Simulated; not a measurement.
Geometry relaxation, with input and output: Lu₂CF₂ (part 1 of 2)

- system: Lu₂CF₂ (5 atoms in the cell)
- method: DFT PBE, scalar-relativistic, plane waves, PAW, no spin polarisation

The structure derives from a Materials Project entry. It belongs to a series of runs on one base structure; here: Gd -> Lu on all its sites, cell and atoms relaxed.

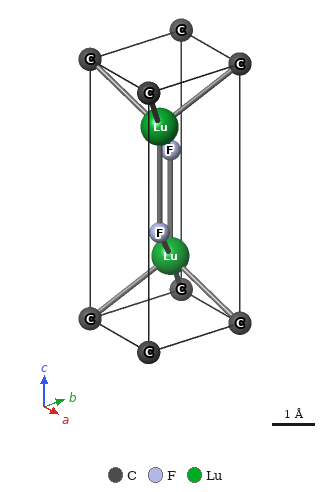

*The input geometry (ball-and-stick view of the cell of the calculation, seen slightly off an axis). An atom can appear more than once, as a periodic image.*

Summary:

```json
{"quantity": "outcome", "value": "converged"}
{"quantity": "space group (tolerance 0.01 Å)", "value": "P-3m1 (164)"}
{"quantity": "electrons treated", "value": "68"}
{"quantity": "free energy", "value": "−31338.8288 eV"}
{"quantity": "Fermi energy", "value": "13.905 eV"}
{"quantity": "gap on the k-point mesh", "value": "1.19 eV"}
{"quantity": "pressure", "value": "−0.17 GPa"}
{"quantity": "final volume", "value": "70.90 Å³"}
{"quantity": "largest force (length of the vector) at the end", "value": "0.017 eV/Å"}
{"quantity": "final cell", "value": "a = 3.564 Å, b = 3.564 Å, c = 6.447 Å, α = 90.00°, β = 90.00°, γ = 120.00°"}
{"quantity": "hardware", "value": "8 threads of Arm Neoverse V1, 24 GiB of memory available, shared host"}
{"quantity": "wall time", "value": "7.9 s (CPU time 53 s)"}
{"quantity": "peak memory", "value": "0.52 GiB"}
```

Input file:
```yaml
crystal:
  lattice:
    - [3.6465749116, 0.0, 0.0]
    - [-1.8232874558, 3.1580265102, 0.0]
    - [0.0, 0.0, 6.4547838567]
  atoms:
    - { symbol: C, position: [0.0, 0.0, 0.0] }
    - { symbol: F, position: [0.3333333333, 0.6666666667, 0.6186309325] }
    - { symbol: F, position: [0.6666666667, 0.3333333333, 0.3813690675] }
    - { symbol: Lu, position: [0.3333333333, 0.6666666667, 0.2104900141] }
    - { symbol: Lu, position: [0.6666666667, 0.3333333333, 0.7895099859] }
basis:
  ecutwfc: 420
kpoints:
  mp_grid: { grid: [6, 6, 4] }
hamiltonian:
  xc: pbe
scf:
  occupations: { method: gaussian, width: 0.1 }
output:
  forces: true
  stress: true
  eigenvalues: true
relax:
  adjacent_minimum: "off"
  f_tol: 0.05
  max_steps: 50
  cell: { stress_tol: 0.5 }
```

Launch command:
```bash
dft run input.yaml --threads 8 --pin off --max-ram 14336MiB --backend cpu --events-out ev --progress --plain --runs-dir out
```

The program's output:
```
Engine: dft, aarch64-unknown-linux-gnu
Pseudopotentials: kind: paw
Pseudopotential: C, paw, valence charge 4, recommended cutoff 420 eV (normal), C.paw
Pseudopotential: F, paw, valence charge 7, recommended cutoff 420 eV (normal), F.paw
Pseudopotential: Lu, paw, valence charge 25, recommended cutoff 420 eV (normal), Lu.paw
Functional definition: PBE
  parameter kappa = 0.804
  parameter beta = 0.06672455060314922
  exchange = pbe_x(kappa = kappa, mu = beta*pi^2/3)
  correlation = pbe_c(beta = beta)
Crystal: 5 atoms, lattice volume = 74.333 Å³
Basis set: ecut = 420 eV, 1437 PW (Γ), exchange–correlation on 50×50×90 points (8 copies of the dense FFT grid, shifted against one another)
Bands: 41, of which v1, the nominal top of the filled ones, is band 34 counted from 1 (33 counted from 0)
Symmetry: 12 space group operations
Space group: P-3m1 (ITA 164), of the structure as read, at distance tolerance 4.2e-5 Å
k-points: 24 of 144
Non-local potential: C, projectors of the file, l = 0: 2, l = 1: 2, l = 2: 1
Non-local potential: F, projectors of the file, l = 0: 2, l = 1: 2, l = 2: 1
Non-local potential: Lu, projectors of the file, l = 0: 3, l = 1: 2, l = 2: 2, l = 3: 3
PAW form: soft (Blöchl's): semilocal exchange-correlation on the pseudo side does not see the compensation charge
PAW one-centre angular grid: C, 110 points (default); XC on 64 Gauss nodes
PAW one-centre angular grid: F, 110 points (default); XC on 64 Gauss nodes
PAW one-centre angular grid: Lu, 590 points (default); XC on 64 Gauss nodes
Initial density: superposition of atomic densities (neutral atoms: chi_scale 0, normalization atom), corrected by the library's trained network
Initial wavefunctions: pseudopotential atomic-orbital guess
Functional: x = pbe(κ = 0.804, μ = 0.2195149727645171), c = pbe(β = 0.06672455060314922)
SCF iter   1: F=—  HF=-31338.714341 eV  |F-HF|=—  |Δ(HF+E_count)|=         —  Δρ=4.42e-3  dr2=1.65e-2  ethr=1.77e-3  ⟨swp⟩=5.5  Hψ=4310  notcnv=0
preconditioner: auto → Resta (q_TF=auto, 2.688 Å⁻¹)  ε∞=6.7  [insulator: Δε(μ)=1.162 eV  Ē_g=14.468 eV  σ=0.100 eV  W_gap=1.00  n_scr=22 (ndim 8)  ℏωp=34.5 eV  f_vac=0.077  D(μ)=0.00/eV (n_scr^D=0)  ε∞_Penn≈6.7]
SCF iter   2: F=—  HF=-31338.706054 eV  |F-HF|=—  |Δ(HF+E_count)|=   8.29e-3  Δρ=2.36e-3  dr2=4.73e-3  ethr=2.42e-5  ⟨swp⟩=2.5  Hψ=2089  notcnv=0  defer=6
SCF iter   3: F=—  HF=-31338.704787 eV  |F-HF|=—  |Δ(HF+E_count)|=   1.27e-3  Δρ=7.64e-4  dr2=9.82e-4  ethr=6.96e-6  ⟨swp⟩=2.0  Hψ=1552  notcnv=0  defer=6
SCF iter   4: F=—  HF=-31338.704667 eV  |F-HF|=—  |Δ(HF+E_count)|=   1.21e-4  Δρ=5.18e-4  dr2=2.31e-4  ethr=1.44e-6  ⟨swp⟩=2.5  Hψ=2136  notcnv=0  defer=6
SCF iter   5: F=—  HF=-31338.704491 eV  |F-HF|=—  |Δ(HF+E_count)|=   1.75e-4  Δρ=2.91e-4  dr2=6.04e-5  ethr=3.40e-7  ⟨swp⟩=3.0  Hψ=2186  notcnv=0  defer=6
SCF iter   6: F=—  HF=-31338.704305 eV  |F-HF|=—  |Δ(HF+E_count)|=   1.86e-4  Δρ=6.63e-5  dr2=4.79e-6  ethr=8.88e-8  ⟨swp⟩=2.0  Hψ=1681  notcnv=0  defer=6
SCF iter   7: F=—  HF=-31338.704308 eV  |F-HF|=—  |Δ(HF+E_count)|=   3.12e-6  Δρ=2.77e-5  dr2=6.19e-7  ethr=7.05e-9  ⟨swp⟩=2.5  Hψ=1952  notcnv=0  defer=6
SCF iter   8: F=—  HF=-31338.704309 eV  |F-HF|=—  |Δ(HF+E_count)|=   8.98e-7  Δρ=1.47e-5  dr2=2.18e-7  ethr=9.10e-10  ⟨swp⟩=2.0  Hψ=1610  notcnv=0  defer=6
SCF iter   9: F=-31338.704309 eV  HF=-31338.704309 eV  |F-HF|=2.22e-8  |Δ(HF+E_count)|=   1.84e-7  Δρ=3.70e-6  dr2=1.01e-8  ethr=1.47e-10  ⟨swp⟩=12.9  Hψ=6394  notcnv=0
SCF 1 converged in 9 iterations: F = -31338.704309 eV  dr2 = 1.01e-8
  greatest PAW one-centre occupation: 0.998 electrons in one spin orbital (limit 2), on the Lu atom at site 4 (counted from 0), in its partial waves of l = 0
relax step   1: F+E_penalty+E_count = -31338.70430907 eV  Δ(F+E_penalty+E_count) = +0.000e0 eV  max|allowed force component| = 9.529e-1 eV/Å  Δτ_max = 0.0000 Å  P = -6.602 GPa  Ω = 74.333 Å³  (9 SCF iters, dr2 threshold 1.00e-7 eV, accepted)
Crystal: 5 atoms, lattice volume = 67.302 Å³
Basis set: ecut = 420 eV, 1299 PW (Γ), exchange–correlation on 50×50×90 points (8 copies of the dense FFT grid, shifted against one another)
Initial density: handed on by an earlier stage of this run
Initial wavefunctions: those handed on with the density
SCF iter   1: F=—  HF=-31339.362991 eV  |F-HF|=—  |Δ(HF+E_count)|=         —  Δρ=6.20e-2  dr2=4.58e0  ethr=3.10e-3  ⟨swp⟩=11.3  Hψ=5956  notcnv=0  defer=3
preconditioner: auto → Resta (q_TF=auto, 2.733 Å⁻¹)  ε∞=7.2  [insulator: Δε(μ)=1.870 eV  Ē_g=14.489 eV  σ=0.100 eV  W_gap=1.00  n_scr=22 (ndim 8)  ℏωp=36.2 eV  f_vac=0.082  D(μ)=0.00/eV (n_scr^D=0)  ε∞_Penn≈7.2]
SCF iter   2: F=—  HF=-31338.452675 eV  |F-HF|=—  |Δ(HF+E_count)|=   9.10e-1  Δρ=2.02e-2  dr2=6.73e-1  ethr=3.10e-3  ⟨swp⟩=4.5  Hψ=1903  notcnv=0  defer=59
SCF iter   3: F=—  HF=-31338.304554 eV  |F-HF|=—  |Δ(HF+E_count)|=   1.48e-1  Δρ=1.00e-2  dr2=1.14e-1  ethr=9.89e-4  ⟨swp⟩=4.8  Hψ=2216  notcnv=0  defer=59
SCF iter   4: F=—  HF=-31338.294054 eV  |F-HF|=—  |Δ(HF+E_count)|=   1.05e-2  Δρ=8.17e-3  dr2=4.97e-2  ethr=1.67e-4  ⟨swp⟩=3.9  Hψ=2540  notcnv=0  defer=59
SCF iter   5: F=—  HF=-31338.267810 eV  |F-HF|=—  |Δ(HF+E_count)|=   2.62e-2  Δρ=3.88e-3  dr2=1.05e-2  ethr=7.30e-5  ⟨swp⟩=3.4  Hψ=2646  notcnv=0  defer=60
SCF iter   6: F=—  HF=-31338.262831 eV  |F-HF|=—  |Δ(HF+E_count)|=   4.98e-3  Δρ=1.50e-3  dr2=2.33e-3  ethr=1.55e-5  ⟨swp⟩=2.5  Hψ=1945  notcnv=0  defer=60
SCF iter   7: F=—  HF=-31338.263163 eV  |F-HF|=—  |Δ(HF+E_count)|=   3.32e-4  Δρ=8.29e-4  dr2=6.32e-4  ethr=3.42e-6  ⟨swp⟩=2.5  Hψ=1780  notcnv=0  defer=60
SCF iter   8: F=—  HF=-31338.263194 eV  |F-HF|=—  |Δ(HF+E_count)|=   3.12e-5  Δρ=2.92e-4  dr2=5.64e-5  ethr=9.29e-7  ⟨swp⟩=2.2  Hψ=1693  notcnv=0  defer=60
SCF iter   9: F=—  HF=-31338.263335 eV  |F-HF|=—  |Δ(HF+E_count)|=   1.41e-4  Δρ=1.19e-4  dr2=8.29e-6  ethr=8.30e-8  ⟨swp⟩=3.1  Hψ=2332  notcnv=0  defer=60
SCF iter  10: F=—  HF=-31338.263344 eV  |F-HF|=—  |Δ(HF+E_count)|=   8.53e-6  Δρ=6.37e-5  dr2=1.79e-6  ethr=1.22e-8  ⟨swp⟩=2.0  Hψ=1653  notcnv=0  defer=60
SCF iter  11: F=-31338.263344 eV  HF=-31338.263344 eV  |F-HF|=1.59e-7  |Δ(HF+E_count)|=   2.78e-7  Δρ=1.23e-5  dr2=8.15e-8  ethr=7.35e-10  ⟨swp⟩=16.8  Hψ=7720  notcnv=0
SCF 2 converged in 11 iterations: F = -31338.263344 eV  dr2 = 8.15e-8
relax step   2: F+E_penalty+E_count = -31338.26334433 eV  Δ(F+E_penalty+E_count) = +4.410e-1 eV  max|allowed force component| = 3.681e0 eV/Å  Δτ_max = 0.1585 Å  P = +10.638 GPa  Ω = 67.302 Å³  energy of the carried Pulay correction = +1.900e-2 eV  (11 SCF iters, dr2 threshold 5.00e-7 eV, rejected (line search))
Crystal: 5 atoms, lattice volume = 69.742 Å³
Basis set: ecut = 420 eV, 1323 PW (Γ), exchange–correlation on 50×50×90 points (8 copies of the dense FFT grid, shifted against one another)
SCF iter   1: F=—  HF=-31339.412171 eV  |F-HF|=—  |Δ(HF+E_count)|=         —  Δρ=4.74e-2  dr2=2.64e0  ethr=3.10e-3  ⟨swp⟩=9.3  Hψ=5094  notcnv=0  defer=2
preconditioner: auto → Resta (q_TF=auto, 2.717 Å⁻¹)  ε∞=6.8  [insulator: Δε(μ)=0.593 eV  Ē_g=14.715 eV  σ=0.100 eV  W_gap=1.00  n_scr=22 (ndim 8)  ℏωp=35.6 eV  f_vac=0.071  D(μ)=0.00/eV (n_scr^D=0)  ε∞_Penn≈6.8]
SCF iter   2: F=—  HF=-31338.895695 eV  |F-HF|=—  |Δ(HF+E_count)|=   5.16e-1  Δρ=1.51e-2  dr2=2.66e-1  ethr=3.10e-3  ⟨swp⟩=3.7  Hψ=1690  notcnv=0  defer=60
SCF iter   3: F=—  HF=-31338.830458 eV  |F-HF|=—  |Δ(HF+E_count)|=   6.52e-2  Δρ=7.69e-3  dr2=3.13e-2  ethr=3.92e-4  ⟨swp⟩=3.4  Hψ=2223  notcnv=0  defer=60
SCF iter   4: F=—  HF=-31338.831826 eV  |F-HF|=—  |Δ(HF+E_count)|=   1.37e-3  Δρ=5.75e-3  dr2=1.39e-2  ethr=4.61e-5  ⟨swp⟩=3.0  Hψ=2360  notcnv=0  defer=60
SCF iter   5: F=—  HF=-31338.823058 eV  |F-HF|=—  |Δ(HF+E_count)|=   8.77e-3  Δρ=2.18e-3  dr2=2.02e-3  ethr=2.05e-5  ⟨swp⟩=3.0  Hψ=2752  notcnv=0  defer=62
SCF iter   6: F=—  HF=-31338.821986 eV  |F-HF|=—  |Δ(HF+E_count)|=   1.07e-3  Δρ=5.10e-4  dr2=4.41e-4  ethr=2.97e-6  ⟨swp⟩=3.0  Hψ=2429  notcnv=0  defer=62
SCF iter   7: F=—  HF=-31338.821983 eV  |F-HF|=—  |Δ(HF+E_count)|=   2.69e-6  Δρ=4.12e-4  dr2=1.44e-4  ethr=6.48e-7  ⟨swp⟩=2.0  Hψ=1643  notcnv=0  defer=62
SCF iter   8: F=—  HF=-31338.821962 eV  |F-HF|=—  |Δ(HF+E_count)|=   2.18e-5  Δρ=1.58e-4  dr2=1.35e-5  ethr=2.12e-7  ⟨swp⟩=2.1  Hψ=1730  notcnv=0  defer=62
SCF iter   9: F=—  HF=-31338.821827 eV  |F-HF|=—  |Δ(HF+E_count)|=   1.34e-4  Δρ=6.08e-5  dr2=2.08e-6  ethr=1.98e-8  ⟨swp⟩=2.9  Hψ=1992  notcnv=0  defer=62
SCF iter  10: F=—  HF=-31338.821828 eV  |F-HF|=—  |Δ(HF+E_count)|=   9.73e-7  Δρ=1.76e-5  dr2=2.46e-7  ethr=3.07e-9  ⟨swp⟩=2.0  Hψ=1707  notcnv=0  defer=62
SCF iter  11: F=—  HF=-31338.821829 eV  |F-HF|=—  |Δ(HF+E_count)|=   2.16e-7  Δρ=1.00e-5  dr2=6.41e-8  ethr=3.61e-10  ⟨swp⟩=2.5  Hψ=1771  notcnv=0  defer=62
SCF iter  12: F=—  HF=-31338.821829 eV  |F-HF|=—  |Δ(HF+E_count)|=   4.61e-8  Δρ=5.38e-6  dr2=1.32e-8  ethr=9.42e-11  ⟨swp⟩=2.2  Hψ=1720  notcnv=0  defer=62
SCF iter  13: F=-31338.821829 eV  HF=-31338.821829 eV  |F-HF|=9.35e-10  |Δ(HF+E_count)|=   3.92e-9  Δρ=1.80e-6  dr2=1.56e-9  ethr=7.35e-12  ⟨swp⟩=15.9  Hψ=7299  notcnv=0
SCF 3 converged in 13 iterations: F = -31338.821829 eV  dr2 = 1.56e-9
relax step   3: F+E_penalty+E_count = -31338.82182871 eV  Δ(F+E_penalty+E_count) = -1.175e-1 eV  max|allowed force component| = 4.140e-1 eV/Å  Δτ_max = 0.0152 Å  P = +0.993 GPa  Ω = 69.742 Å³  energy of the carried Pulay correction = +1.220e-2 eV  (13 SCF iters, accepted)
Crystal: 5 atoms, lattice volume = 70.737 Å³
Basis set: ecut = 420 eV, 1335 PW (Γ), exchange–correlation on 50×50×90 points (8 copies of the dense FFT grid, shifted against one another)
iter 1 solved again at ethr=4.60e-5 eV; its pass at ethr=3.10e-3 eV (dr2=3.13e-2 eV) is discarded
SCF iter   1: F=—  HF=-31338.843737 eV  |F-HF|=—  |Δ(HF+E_count)|=         —  Δρ=7.88e-3  dr2=3.40e-2  ethr=4.60e-5  ⟨swp⟩=2.9  Hψ=5803  notcnv=0
preconditioner: auto → Resta (q_TF=auto, 2.710 Å⁻¹)  ε∞=6.9  [insulator: Δε(μ)=1.252 eV  Ē_g=14.580 eV  σ=0.100 eV  W_gap=1.00  n_scr=22 (ndim 8)  ℏωp=35.3 eV  f_vac=0.082  D(μ)=0.00/eV (n_scr^D=0)  ε∞_Penn≈6.9]
SCF iter   2: F=—  HF=-31338.833805 eV  |F-HF|=—  |Δ(HF+E_count)|=   9.93e-3  Δρ=3.79e-3  dr2=8.71e-3  ethr=4.60e-5  ⟨swp⟩=2.6  Hψ=1754  notcnv=0
SCF iter   3: F=—  HF=-31338.830789 eV  |F-HF|=—  |Δ(HF+E_count)|=   3.02e-3  Δρ=1.33e-3  dr2=1.99e-3  ethr=1.28e-5  ⟨swp⟩=2.5  Hψ=1921  notcnv=0
SCF iter   4: F=—  HF=-31338.830470 eV  |F-HF|=—  |Δ(HF+E_count)|=   3.20e-4  Δρ=8.92e-4  dr2=5.36e-4  ethr=2.92e-6  ⟨swp⟩=2.7  Hψ=1899  notcnv=0
SCF iter   5: F=—  HF=-31338.830379 eV  |F-HF|=—  |Δ(HF+E_count)|=   9.07e-5  Δρ=3.14e-4  dr2=6.41e-5  ethr=7.88e-7  ⟨swp⟩=2.2  Hψ=1727  notcnv=0
SCF iter   6: F=—  HF=-31338.830286 eV  |F-HF|=—  |Δ(HF+E_count)|=   9.35e-5  Δρ=2.53e-4  dr2=3.40e-5  ethr=9.42e-8  ⟨swp⟩=3.0  Hψ=2200  notcnv=0
SCF iter   7: F=—  HF=-31338.830282 eV  |F-HF|=—  |Δ(HF+E_count)|=   3.92e-6  Δρ=8.84e-5  dr2=7.65e-6  ethr=5.00e-8  ⟨swp⟩=3.0  Hψ=2498  notcnv=0
SCF iter   8: F=—  HF=-31338.830285 eV  |F-HF|=—  |Δ(HF+E_count)|=   3.42e-6  Δρ=4.21e-5  dr2=1.35e-6  ethr=1.13e-8  ⟨swp⟩=2.0  Hψ=1570  notcnv=0
SCF iter   9: F=-31338.830287 eV  HF=-31338.830287 eV  |F-HF|=3.33e-7  |Δ(HF+E_count)|=   1.63e-6  Δρ=1.46e-5  dr2=1.71e-7  ethr=7.35e-10  ⟨swp⟩=9.8  Hψ=6528  notcnv=0
SCF 4 converged in 9 iterations: F = -31338.830287 eV  dr2 = 1.71e-7
relax step   4: F+E_penalty+E_count = -31338.83028708 eV  Δ(F+E_penalty+E_count) = -8.458e-3 eV  max|allowed force component| = 1.534e-1 eV/Å  Δτ_max = 0.0301 Å  P = +0.004 GPa  Ω = 70.737 Å³  energy of the carried Pulay correction = +9.488e-3 eV  (9 SCF iters, dr2 threshold 5.00e-7 eV, accepted)
Crystal: 5 atoms, lattice volume = 70.797 Å³
iter 1 solved again at ethr=1.80e-6 eV; its pass at ethr=3.10e-3 eV (dr2=1.22e-3 eV) is discarded
SCF iter   1: F=—  HF=-31338.833812 eV  |F-HF|=—  |Δ(HF+E_count)|=         —  Δρ=1.28e-3  dr2=8.70e-4  ethr=1.80e-6  ⟨swp⟩=3.2  Hψ=6221  notcnv=0
preconditioner: auto → Resta (q_TF=auto, 2.710 Å⁻¹)  ε∞=6.9  [insulator: Δε(μ)=1.201 eV  Ē_g=14.562 eV  σ=0.100 eV  W_gap=1.00  n_scr=22 (ndim 8)  ℏωp=35.3 eV  f_vac=0.079  D(μ)=0.00/eV (n_scr^D=0)  ε∞_Penn≈6.9]
SCF iter   2: F=—  HF=-31338.833607 eV  |F-HF|=—  |Δ(HF+E_count)|=   2.04e-4  Δρ=6.37e-4  dr2=1.82e-4  ethr=1.28e-6  ⟨swp⟩=2.2  Hψ=1609  notcnv=0
SCF iter   3: F=—  HF=-31338.833482 eV  |F-HF|=—  |Δ(HF+E_count)|=   1.25e-4  Δρ=1.75e-4  dr2=1.75e-5  ethr=2.68e-7  ⟨swp⟩=2.0  Hψ=1745  notcnv=0
SCF iter   4: F=—  HF=-31338.833482 eV  |F-HF|=—  |Δ(HF+E_count)|=   1.52e-7  Δρ=7.84e-5  dr2=2.93e-6  ethr=2.57e-8  ⟨swp⟩=3.5  Hψ=2469  notcnv=0
SCF iter   5: F=—  HF=-31338.833483 eV  |F-HF|=—  |Δ(HF+E_count)|=   2.67e-7  Δρ=3.78e-5  dr2=8.03e-7  ethr=7.35e-10  ⟨swp⟩=11.0  Hψ=7162  notcnv=0
SCF iter   6: F=-31338.833482 eV  HF=-31338.833482 eV  |F-HF|=4.45e-8  |Δ(HF+E_count)|=   7.74e-7  Δρ=1.92e-5  dr2=1.91e-7  ethr=7.35e-10  ⟨swp⟩=8.8  Hψ=5953  notcnv=0
SCF 5 converged in 6 iterations: F = -31338.833482 eV  dr2 = 1.91e-7
relax step   5: F+E_penalty+E_count = -31338.83348200 eV  Δ(F+E_penalty+E_count) = -3.195e-3 eV  max|allowed force component| = 8.460e-2 eV/Å  Δτ_max = 0.0045 Å  P = -0.160 GPa  Ω = 70.797 Å³  energy of the carried Pulay correction = +9.324e-3 eV  (6 SCF iters, dr2 threshold 5.00e-7 eV, accepted)
Crystal: 5 atoms, lattice volume = 70.904 Å³
iter 1 solved again at ethr=6.29e-6 eV; its pass at ethr=3.10e-3 eV (dr2=4.28e-3 eV) is discarded
```
